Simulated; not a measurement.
# BeSe (F-43m): thermal expansion under pressure

Wanted: expansion, heat capacity and stiffness of BeSe along isobars.

Calculated with an electronic-structure code; DFT RPBE, scalar-relativistic, plane waves, PAW.

The database entry behind the starting cell differs from later determinations by our own check (about 1.3 % short), so it need not match the best structure at ambient conditions.

**1. Starting point**

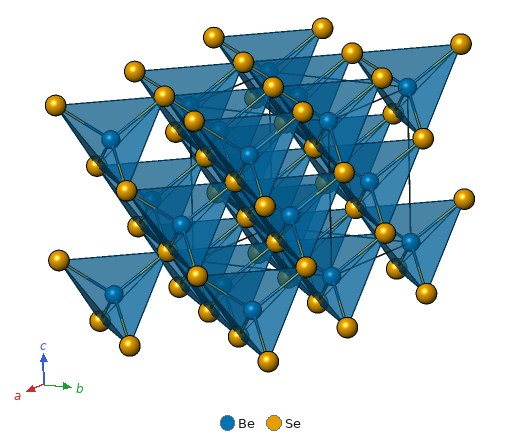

The starting structure, seen slightly off an axis (beryllium blue, selenium orange). 2×1×1 cells are drawn. This picture shows the conventional cell, with its axes. Some periodic images of atoms are drawn too.

**2. Probe on a coarse mesh**

Before spending time, one coarse run tells the gap and the pressure of the starting cell.

File input.yaml:

```yaml
crystal:
  lattice:
    - [0.0, 2.535, 2.535]
    - [2.535, 0.0, 2.535]
    - [2.535, 2.535, 0.0]
  atoms:
    - { symbol: Be, position: [0.0, 0.0, 0.0] }
    - { symbol: Se, position: [0.25, 0.25, 0.25] }
kpoints:
  mp_grid: { grid: [6, 6, 6] }
hamiltonian:
  xc: rpbe
scf:
  occupations: { method: gaussian, width: 0.1 }
output:
  forces: true
  stress: true
  eigenvalues: true
```

Command:

```sh
> dft run input.yaml --threads 4 --pin off --max-ram 8192MiB --backend cpu --events-out ev --progress --plain --runs-dir out
```

Numbers of over 12 decimals in the logs are rounded to 6 here.

What it wrote:

```text
Engine: dft, x86_64-unknown-linux-gnu
Pseudopotentials: kind: paw
Pseudopotential: Be, paw, valence charge 2, recommended cutoff 420 eV (normal), Be.paw
Pseudopotential: Se, paw, valence charge 16, recommended cutoff 420 eV (normal), Se.paw
Functional definition: RPBE
  parameter kappa = 0.804
  parameter beta = 0.066725
  exchange = rpbe_x(kappa = kappa, mu = beta*pi^2/3)
  correlation = pbe_c(beta = beta)
Crystal: 2 atoms, lattice volume = 32.581 Å³
Basis set: ecut = 420 eV, 609 PW (Γ), exchange–correlation on 48×48×48 points (8 copies of the dense FFT grid, shifted against one another)
Bands: 13, of which v1, the nominal top of the filled ones, is band 9 counted from 1 (8 counted from 0)
Symmetry: 24 space group operations
Space group: F-43m (ITA 216), of the structure as read, at distance tolerance 3.2e-5 Å
k-points: 16 of 216 (time reversal used)
Non-local potential: Be, projectors of the file, l = 0: 2, l = 1: 2, l = 2: 1
Non-local potential: Se, projectors of the file, l = 0: 2, l = 1: 2, l = 2: 3, l = 3: 1
PAW form: soft (Blöchl's): semilocal exchange-correlation on the pseudo side does not see the compensation charge
PAW frozen core: Be, regenerated for the run's functional, and the local potential with it (the file was generated under x = pbe(κ = 0.804, μ = 0.219515), c = pbe(β = 0.066725))
PAW frozen core: Se, regenerated for the run's functional, and the local potential with it (the file was generated under x = pbe(κ = 0.804, μ = 0.219515), c = pbe(β = 0.066725))
PAW one-centre angular grid: Be, 110 points (default); XC on 64 Gauss nodes
PAW one-centre angular grid: Se, 590 points (default); XC on 64 Gauss nodes
Initial density: superposition of atomic densities (neutral atoms: chi_scale 0, normalization atom), corrected by the library's trained network
Initial wavefunctions: pseudopotential atomic-orbital guess
Functional: x = rpbe, c = pbe(β = 0.066725)
SCF iter   1: F=—  HF=-5570.300093 eV  |F-HF|=—  |Δ(HF+E_count)|=         —  Δρ=1.72e-3  dr2=5.77e-4  ethr=1.77e-3  ⟨swp⟩=5.2  Hψ=1230  notcnv=0
preconditioner: auto → none  [insulator: Δε(μ)=2.627 eV  Ē_g=12.467 eV  σ=0.100 eV  W_gap=1.00  n_scr=8 (ndim 8)  ℏωp=18.4 eV  f_vac=0.008  D(μ)=0.00/eV (n_scr^D=0)  ε∞_Penn≈3.2]
SCF iter   2: F=—  HF=-5570.300137 eV  |F-HF|=—  |Δ(HF+E_count)|=   4.45e-5  Δρ=1.09e-3  dr2=1.99e-4  ethr=3.21e-6  ⟨swp⟩=2.0  Hψ=479  notcnv=0
SCF iter   3: F=—  HF=-5570.300180 eV  |F-HF|=—  |Δ(HF+E_count)|=   4.33e-5  Δρ=4.26e-4  dr2=2.87e-5  ethr=1.11e-6  ⟨swp⟩=2.1  Hψ=269  notcnv=0
SCF iter   4: F=—  HF=-5570.300245 eV  |F-HF|=—  |Δ(HF+E_count)|=   6.47e-5  Δρ=7.41e-5  dr2=2.68e-6  ethr=1.59e-7  ⟨swp⟩=2.0  Hψ=265  notcnv=0
iter 5 did not close the SCF: its close was put off for the readings that it lacked (scf_convergence_deferred on its scf_iter line)
SCF iter   5: F=-5570.300245 eV  HF=-5570.300245 eV  |F-HF|=6.19e-9  |Δ(HF+E_count)|=   4.30e-7  Δρ=1.17e-5  dr2=4.24e-8  ethr=1.49e-8  ⟨swp⟩=2.0  Hψ=272  notcnv=0
SCF iter   6: F=-5570.300245 eV  HF=-5570.300245 eV  |F-HF|=3.71e-10  |Δ(HF+E_count)|=   2.01e-8  Δρ=3.48e-6  dr2=4.16e-9  ethr=2.36e-10  ⟨swp⟩=2.2  Hψ=720  notcnv=0
SCF 1 converged in 6 iterations: F = -5570.300245 eV  dr2 = 4.16e-9
  greatest PAW one-centre occupation: 1.000 electrons in one spin orbital (limit 2), on the Se atom at site 1 (counted from 0), in its partial waves of l = 2
SCF converged after 6 iterations
Free energy (F): -5570.300245 eV
Harris-Foulkes:  -5570.300245 eV  (|F-HF|=3.71e-10)
Internal energy: -5570.300245 eV  (E = F + TS)
E sigma→0 (E₀):  -5570.300245 eV
Fermi energy:    8.967574 eV
--- Per-component energies (eV) ---
  E_band       = -372.716092
  E_kinetic    = 140.534551
  E_local      = -2478.657399  (includes V_loc(G=0)·N_el)
  E_nonlocal   = -593.788384
  E_hartree    = 1229.032695
  E_xc         = -124.885464
  E_vxc        = -119.890900  (∫ρ·V_xc dr)
  E_paw        = -1976.539907  (= ΣΔE_a)
  E_vpaw       = 221.019198  (= ΣTr[D̂ρ^β])
  E_aug_tail   = -0.000578  (compensation charges beyond the density's cutoff)
  E_ewald      = -1765.714693
  E_core_change = -0.281065  (= ΣΔE_core)
  E_smearing   = -0.000000  (= −TS)
  E_closure    = 0.000000  (closes the sum)
  Σ components = -5570.300245   (vs F -5570.300245, Δ=0.00e0)
--- Forces (eV/Å), atoms counted from 1 ---
  atom   1  Be     0.00000000    -0.00000000     0.00000000
  atom   2  Se    -0.00000000    -0.00000000     0.00000000
  max |Σ_I F_I| component: 3.22e-16 eV/Å
--- Stress (GPa, compression-positive) ---
        7.581903      -0.000000      -0.000000
       -0.000000       7.581903       0.000000
       -0.000000       0.000000       7.581903
  P = ⅓ Tr σ = 7.5819 GPa (75.819 kbar)
--- Band table (eV; the first three rows and the last of 16) ---
  k-point 0: bands = [... 5 lower, -6.4160, 7.6488, 7.6488, 7.6488, 12.4813, 12.7078, 12.7078, 12.7078]
  k-point 1: bands = [... 5 lower, -6.1295, 5.5667, 7.2821, 7.2821, 12.4364, 13.2935, 13.2935, 14.8829]
  k-point 2: bands = [... 5 lower, -5.4241, 2.8686, 6.7317, 6.7317, 12.2847, 13.7547, 13.7547, 17.4782]
  k-point 15: bands = [... 5 lower, -4.4265, 2.7599, 4.0468, 4.3182, 12.3489, 13.6848, 16.8736, 17.5857]
```

The job ended after 1.4 s (4 threads of Intel Xeon Platinum 8488C (Sapphire Rapids), shared host; peak memory 0.34 GiB; 1.8 s of CPU time).

Reading the cycles: dr2 is the Hartree energy of the density residual (eV), the measure of convergence; HF is the Harris–Foulkes estimate of the energy, which meets the free energy F at convergence.

A gap read on the k-mesh alone can miss the band edges.

This step gave:

```
pressure          : 7.582 GPa
gap on the k-mesh : 2.638 eV
volume per atom   : 16.29 Å³
```

The start is under 7.6 GPa at this level and looks like an insulator or semiconductor on this mesh.

**3. Relaxation**

Phonons are second derivatives about a minimum, so cell and atoms are relaxed first, inside the symmetry of the start.

input.yaml, the sections that differ from step 2:

```yaml
kpoints:
  mp_grid: { grid: [8, 8, 8] }
scf:
  occupations: { method: gaussian, width: 0.02 }
output:
  forces: true
  stress: true
  eigenvalues: true
  write_density: true
  write_potential: true
  elf: true
  volumetric_format: npy
relax:
  adjacent_minimum: "off"
  f_tol: 0.005
  max_steps: 80
  cell: { stress_tol: 0.05 }
# crystal, hamiltonian: as in step 2
```

What it wrote:

```text
[...]
Crystal: 2 atoms, lattice volume = 32.581 Å³
Basis set: ecut = 420 eV, 609 PW (Γ), exchange–correlation on 48×48×48 points (8 copies of the dense FFT grid, shifted against one another)
Bands: 13, of which v1, the nominal top of the filled ones, is band 9 counted from 1 (8 counted from 0)
Symmetry: 24 space group operations
[...]
k-points: 29 of 512 (time reversal used)
[...]
SCF iter   1: F=—  HF=-5570.304216 eV  |F-HF|=—  |Δ(HF+E_count)|=         —  Δρ=1.71e-3  dr2=5.22e-4  ethr=1.77e-3  ⟨swp⟩=6.3  Hψ=2372  notcnv=0
[...]
SCF iter   6: F=-5570.304389 eV  HF=-5570.304389 eV  |F-HF|=6.44e-10  |Δ(HF+E_count)|=   1.71e-8  Δρ=2.66e-6  dr2=2.41e-9  ethr=2.23e-10  ⟨swp⟩=4.9  Hψ=1909  notcnv=0
SCF 1 converged in 6 iterations: F = -5570.304389 eV  dr2 = 2.41e-9
[...]
relax step   1: F+E_penalty+E_count = -5570.30438904 eV  Δ(F+E_penalty+E_count) = +0.000e0 eV  max|allowed force component| = 2.290e-16 eV/Å  Δτ_max = 0.0000 Å  P = +7.537 GPa  Ω = 32.581 Å³  (6 SCF iters, dr2 threshold 1.00e-7 eV, accepted)
Crystal: 2 atoms, lattice volume = 34.838 Å³
Basis set: ecut = 420 eV, 701 PW (Γ), exchange–correlation on 48×48×48 points (8 copies of the dense FFT grid, shifted against one another)
[...]
iter 1 solved again at ethr=6.25e-5 eV; its pass at ethr=3.10e-3 eV (dr2=1.13e-2 eV) is discarded
[...]
SCF iter   6: F=-5570.366893 eV  HF=-5570.366893 eV  |F-HF|=4.69e-9  |Δ(HF+E_count)|=   1.17e-6  Δρ=2.43e-6  dr2=1.44e-9  ethr=1.11e-9  ⟨swp⟩=10.7  Hψ=3335  notcnv=0
SCF 2 converged in 6 iterations: F = -5570.366893 eV  dr2 = 1.44e-9
relax step   2: F+E_penalty+E_count = -5570.36689346 eV  Δ(F+E_penalty+E_count) = -6.250e-2 eV  max|allowed force component| = 5.970e-17 eV/Å  Δτ_max = 0.0000 Å  P = +1.670 GPa  Ω = 34.838 Å³  energy of the carried Pulay correction = -1.896e-4 eV  (6 SCF iters, dr2 threshold 2.00e-7 eV, accepted)
Crystal: 2 atoms, lattice volume = 35.538 Å³
Basis set: ecut = 420 eV, 725 PW (Γ), exchange–correlation on 48×48×48 points (8 copies of the dense FFT grid, shifted against one another)
[...]
SCF iter   5: F=-5570.370854 eV  HF=-5570.370854 eV  |F-HF|=1.09e-7  |Δ(HF+E_count)|=   7.24e-7  Δρ=1.25e-5  dr2=3.92e-8  ethr=1.11e-9  ⟨swp⟩=10.3  Hψ=3305  notcnv=0
SCF 3 converged in 5 iterations: F = -5570.370854 eV  dr2 = 3.92e-8
relax step   3: F+E_penalty+E_count = -5570.37085399 eV  Δ(F+E_penalty+E_count) = -3.961e-3 eV  max|allowed force component| = 1.104e-16 eV/Å  Δτ_max = 0.0000 Å  P = +0.191 GPa  Ω = 35.538 Å³  energy of the carried Pulay correction = -2.459e-4 eV  (5 SCF iters, dr2 threshold 2.00e-7 eV, accepted)
[...]
relax step   4: F+E_penalty+E_count = -5570.37090378 eV  Δ(F+E_penalty+E_count) = -4.979e-5 eV  max|allowed force component| = 1.023e-16 eV/Å  Δτ_max = 0.0000 Å  P = +0.006 GPa  Ω = 35.631 Å³  energy of the carried Pulay correction = -2.532e-4 eV  (3 SCF iters, dr2 threshold 9.07e-8 eV, accepted)
Basis set: ecut = 420 eV, 725 PW (Γ), exchange–correlation on 50×50×50 points (8 copies of the dense FFT grid, shifted against one another)
[...]
SCF iter   8: F=-5570.371230 eV  HF=-5570.371230 eV  |F-HF|=3.64e-12  |Δ(HF+E_count)|=  8.19e-11  Δρ=6.36e-8  dr2=2.61e-12  ethr=1.00e-12  ⟨swp⟩=5.0  Hψ=1379  notcnv=0
SCF 5 converged in 8 iterations: F = -5570.371230 eV  dr2 = 2.61e-12
relax step   5: F+E_penalty+E_count = -5570.37122980 eV  Δ(F+E_penalty+E_count) = -3.260e-4 eV  max|allowed force component| = 7.561e-17 eV/Å  Δτ_max = 0.0000 Å  P = +0.014 GPa  Ω = 35.631 Å³  stress off target by 1.44e-2 GPa  SCF on the basis re-selected at this cell (its energy is not comparable with the rows above)  (8 SCF iters)
basis re-selected at this cell: Δ(F+E_penalty+E_count) = -3.260e-4 eV, ΔP = +0.008 GPa vs the last step (what re-selecting the basis moved, of the pressure what is left beyond the Pulay correction that the steps carried, after the strain that the cell walked since its last selection, with what the two solves' SCF thresholds leave and, on support functions, any second-order correction that the steps lacked; it is no measure of the basis error at this ecutwfc). The dense FFT grid was sized anew with the basis: this SCF ran on 25×25×25 points, the steps before it on 24×24×24, so part of this shift can come from that change (see relax.cell in the input reference). [rest of the remark cut]
SCF converged after 8 iterations
Free energy (F): -5570.371230 eV
[...]
Internal energy: -5570.371230 eV  (E = F + TS)
E sigma→0 (E₀):  -5570.371230 eV
Fermi energy:    7.898306 eV
[...]
--- Stress (GPa, compression-positive) ---
        0.014379       0.000000      -0.000000
       -0.000000       0.014379       0.000000
       -0.000000       0.000000       0.014379
  P = ⅓ Tr σ = 0.0144 GPa (0.144 kbar)
--- Band table (eV; the first three rows and the last of 29) ---
  k-point 0: bands = [... 5 lower, -7.0057, 6.4767, 6.4767, 6.4767, 10.6490, 11.5507, 11.5507, 11.5507]
  k-point 1: bands = [... 5 lower, -6.8630, 5.2345, 6.2829, 6.2829, 10.9792, 11.8785, 11.8785, 12.4882]
  k-point 2: bands = [... 5 lower, -6.4770, 3.2542, 5.8971, 5.8971, 10.9043, 12.4054, 12.4054, 14.6115]
  k-point 28: bands = [... 5 lower, -5.3258, 2.2514, 2.9384, 3.4263, 12.6771, 13.5420, 13.9583, 14.2626]
--- Relaxed structure (4 steps of the walk, 4 accepted, 1 SCFs on fresh bases) ---
  F+E_penalty+E_count = -5570.37122980 eV   max|allowed force component| = 7.561e-17 eV/Å   (the final SCF, on the basis selected at the relaxed cell)
  cell:  # Å, volume = 35.6305 Å³
    - [0, 2.611745, 2.611745]
    - [2.611745, 0, 2.611745]
    - [2.611745, 2.611745, 0]
  atoms:
    - { symbol: Be, position: [0, 0, 0] }
    - { symbol: Se, position: [0.250000, 0.250000, 0.250000] }
```

Elapsed: 2.5 s, on 4 threads; peak memory 0.4 GiB.

Relaxation path:

| step | energy less that of the first step (eV) | largest force component (eV/Å) | pressure (GPa) | volume (Å³) |
| --- | --- | --- | --- | --- |
| 1 | 0.0000 | 0.0000 | 7.54 | 32.58 |
| 2 | -0.0625 | 0.0000 | 1.67 | 34.84 |
| 3 | -0.0665 | 0.0000 | 0.19 | 35.54 |
| 4 | -0.0665 | 0.0000 | 0.01 | 35.63 |
| 5* | -0.0668 | 0.0000 | 0.01 | 35.63 |

Relaxation steps marked * repeat the geometry before them on a plane-wave basis chosen anew for their cell, so energy and pressure can jump there.

The run keeps the 24 symmetry operations that it works with, so distortions that break them were not tested.

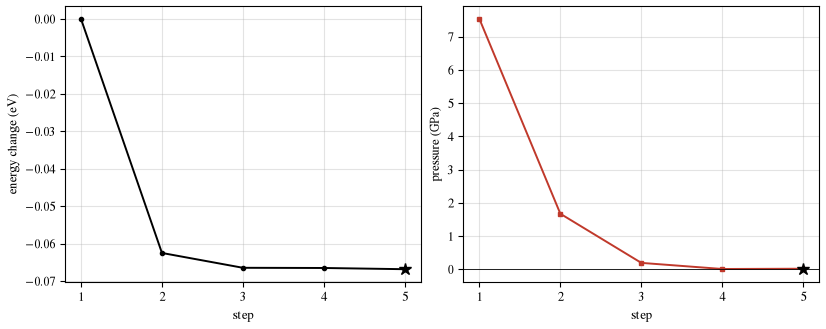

Energy and pressure along the relaxation. Stars mark steps on a basis chosen anew.

| conventional cell, symmetrised | before | after | change |
| --- | --- | --- | --- |
| a (Å) | 5.070 | 5.223 | +3.0 % |
| b (Å) | 5.070 | 5.223 | +3.0 % |
| c (Å) | 5.070 | 5.223 | +3.0 % |
| volume (Å³/atom) | 16.29 | 17.82 | +9.4 % |

Final coordinates:

```xyz
2
Lattice="0.0000 2.6117 2.6117 2.6117 0.0000 2.6117 2.6117 2.6117 0.0000" Properties=species:S:1:pos:R:3 pbc="T T T"
Be    0.0000    0.0000    0.0000
Se    1.3059    1.3059    1.3059
```

Numbers from this step:

- pressure: 0.01438 GPa
- gap on the k-mesh: 2.843 eV
- volume per atom: 17.82 Å³

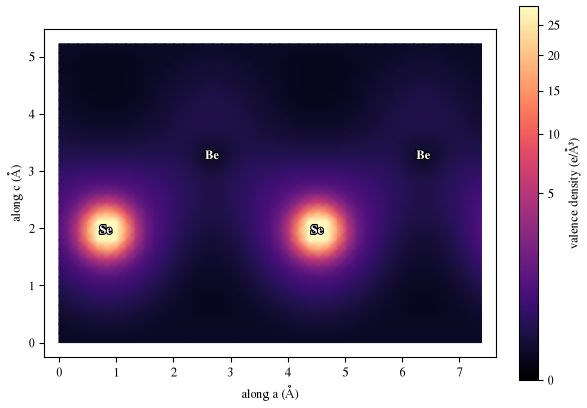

Valence density in the ac plane of a cell with a along [110], b along [-110] and c along [001] of the cube at fractional y = 0.000, with atoms of Be and Se within 0.2 Å of it. It is the smooth field of the valence electrons, not physical close to the nuclei. The map starts off the cell's origin, so that atoms lie inside it. The colour scale is stretched toward low values.

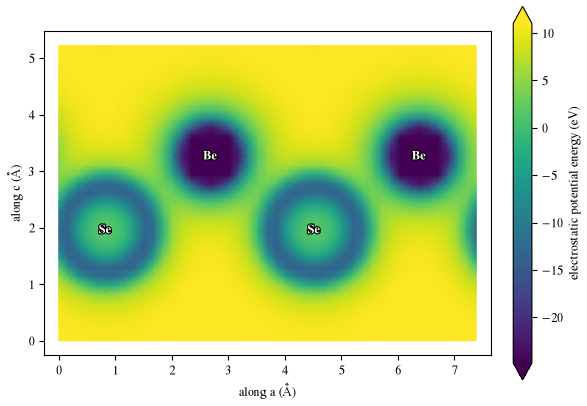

Electrostatic potential energy in the ac plane of a cell with a along [110], b along [-110] and c along [001] of the cube at fractional y = 0.000, with atoms of Be and Se within 0.2 Å of it. With pseudopotentials it is smooth inside the atoms' cores, unlike the true potential. The map starts off the cell's origin, so that atoms lie inside it.

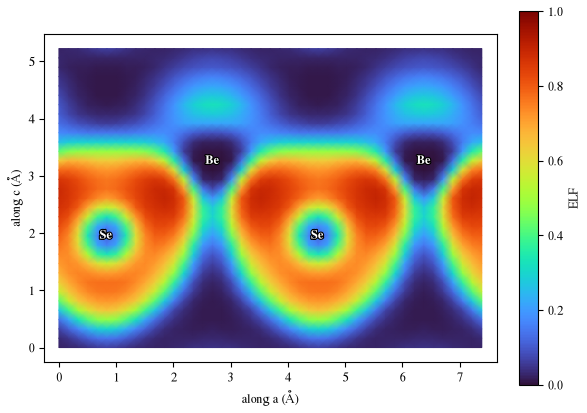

ELF in the ac plane of a cell with a along [110], b along [-110] and c along [001] of the cube at fractional y = 0.000, with atoms of Be and Se within 0.2 Å of it. It is the smooth field of the valence electrons, not physical close to the nuclei. The map starts off the cell's origin, so that atoms lie inside it.

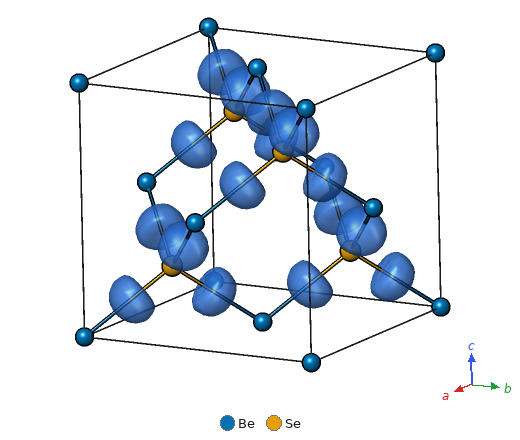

Surface of ELF = 0.82. Bonds to atoms that aren't drawn are left out.

The relaxation ends with a pressure of 0.01 GPa.

**4. A second relaxation**

The relaxation is run once more from where the first one ended, as the script does after a large change of volume or of the gap, with mesh and occupations reviewed.

input.yaml, the sections that differ from step 3:

```yaml
crystal:
  lattice:
    - [0.0, 2.6117445385, 2.6117445385]
    - [2.6117445385, 0.0, 2.6117445385]
    - [2.6117445385, 2.6117445385, 0.0]
  atoms:
    - { symbol: Be, position: [0.0, 0.0, 0.0] }
    - { symbol: Se, position: [0.25, 0.25, 0.25] }
output:
  forces: true
  stress: true
  eigenvalues: true
# kpoints, hamiltonian, scf, relax: as in step 3
```

What it wrote:

```text
[...]
Crystal: 2 atoms, lattice volume = 35.631 Å³
Basis set: ecut = 420 eV, 725 PW (Γ), exchange–correlation on 50×50×50 points (8 copies of the dense FFT grid, shifted against one another)
Bands: 13, of which v1, the nominal top of the filled ones, is band 9 counted from 1 (8 counted from 0)
Symmetry: 24 space group operations
[...]
k-points: 29 of 512 (time reversal used)
[...]
k-point 28: bands = [... 5 lower, -5.3259, 2.2514, 2.9384, 3.4263, 12.6770, 13.5420, 13.9583, 14.2625]
--- Relaxed structure (1 steps of the walk, 1 accepted, 1 SCFs on fresh bases) ---
[...]
cell:  # Å, volume = 35.6305 Å³
    - [0.0, 2.6117445385, 2.6117445385]
    - [2.6117445385, 0.0, 2.6117445385]
    - [2.6117445385, 2.6117445385, 0.0]
  atoms:
    - { symbol: Be, position: [0.0, 0.0, 0.0] }
    - { symbol: Se, position: [0.25, 0.25, 0.25] }
[key lines of the parts left out:]
SCF converged after 4 iterations
Free energy (F): -5570.371230 eV
Fermi energy:    7.898301 eV
P = ⅓ Tr σ = 0.0144 GPa (0.144 kbar)
```

It took 0.83 s on 4 threads; peak memory 0.39 GiB.

Little changed from the start: no atom moved by 0.005 Å and no cell edge by 0.1 %.

This step gave:

| Property | Result |
| --- | --- |
| pressure | 0.01439 GPa |

**5. Tight relaxation**

The relaxation is repeated with tighter thresholds on force and stress, since phonons are sensitive to what is left; a change of mesh or smearing in the input moves the cell too.

input.yaml, the sections that differ from step 4:

```yaml
scf:
  occupations: { method: fixed }
relax:
  adjacent_minimum: "off"
  f_tol: 0.001
  max_steps: 60
  cell: { stress_tol: 0.01 }
# crystal, kpoints, hamiltonian, output: as in step 4
```

What it wrote:

```text
[...]
Crystal: 2 atoms, lattice volume = 35.631 Å³
Basis set: ecut = 420 eV, 725 PW (Γ), exchange–correlation on 50×50×50 points (8 copies of the dense FFT grid, shifted against one another)
Bands: 13, of which v1, the nominal top of the filled ones, is band 9 counted from 1 (8 counted from 0)
Symmetry: 24 space group operations
[...]
k-points: 29 of 512 (time reversal used)
[...]
k-point 28: bands = [... 5 lower, -5.3275, 2.2499, 2.9371, 3.4249, 12.6747, 13.5392, 13.9562, 14.2594]
--- Relaxed structure (2 steps of the walk, 2 accepted, 1 SCFs on fresh bases) ---
[...]
cell:  # Å, volume = 35.6367 Å³
    - [0, 2.611895, 2.611895]
    - [2.611895, 0, 2.611895]
    - [2.611895, 2.611895, 0]
  atoms:
    - { symbol: Be, position: [0, 0, 0] }
    - { symbol: Se, position: [0.25, 0.25, 0.25] }
[key lines of the parts left out:]
SCF converged after 4 iterations
Free energy (F): -5570.371230 eV
Fermi energy:    6.474516 eV
P = ⅓ Tr σ = 0.0022 GPa (0.022 kbar)
```

Elapsed: 1.3 s, on 4 threads; peak memory 0.38 GiB.

Little changed from the start: no atom moved by 0.005 Å and no cell edge by 0.1 %.

This step gave:

```yaml
pressure: 0.002219 GPa
gap_on_the_k_mesh: 2.844 eV
```

The residual pressure is 0.0022 GPa, small enough for phonons.

**6. A faulty attempt**

This input was changed on purpose, to see how the program answers.

File input.yaml:

```yaml
crystal:
  lattice:
    - [0.0, 2.6118945372, 2.6118945372]
    - [2.6118945372, 0.0, 2.6118945372]
    - [2.6118945372, 2.6118945372, 0.0]
  atoms:
    - { symbol: Be, position: [0.0, 0.0, 0.0] }
    - { symbol: Se, position: [0.25, 0.25, 0.25] }
kpoints:
  mp_grid: { grid: [8, 8, 8] }
hamiltonian:
  xc: rpbe
scf:
  occupations: { method: fixed }
  max_iter: 80
output:
  eigenvalues: true
phonons:
  method: dfpt
  qmesh: [4, 4, 4]
  thermal_expansion: { pressure: "5 eV" }
```

What it wrote:

```text
Error: YAML parse error: error: line 21 column 34: expected [pressure], got [energy] (`eV`)
  --> <input>:21:34
   |
19 |   method: dfpt
20 |   qmesh: [4, 4, 4]
21 |   thermal_expansion: { pressure: "5 eV" }
   |                                  ^ expected [pressure], got [energy] (`eV`)
```

Wall time 0.03 s (4 threads); peak memory 0.03 GiB.

The program refused the input before any cycle.

The program's message: “Error: YAML parse error: error: line 21 column 34: expected [pressure], got [energy] (`eV`)
  --> <input>:21:34
   |
19 |   method: dfpt
20 |   qmesh: [4, 4, 4]
21 |   thermal_expansion: { pressure: " …”

The fault put into the input: a pressure in the wrong unit.

(Part 1 of 3 ends here.)

[Logs are printed without paths, hosts, clocks, repeated set-up lines and the standing remarks that a program may print on its own settings, such as how far it seeks lower states.]

[Hosts, paths, dates, database ids (printed as entryN), source tags and the programs' standing remarks are cut or masked in the printed files.]

[A step with changed settings may run another functional than the one named; its input shows which.]
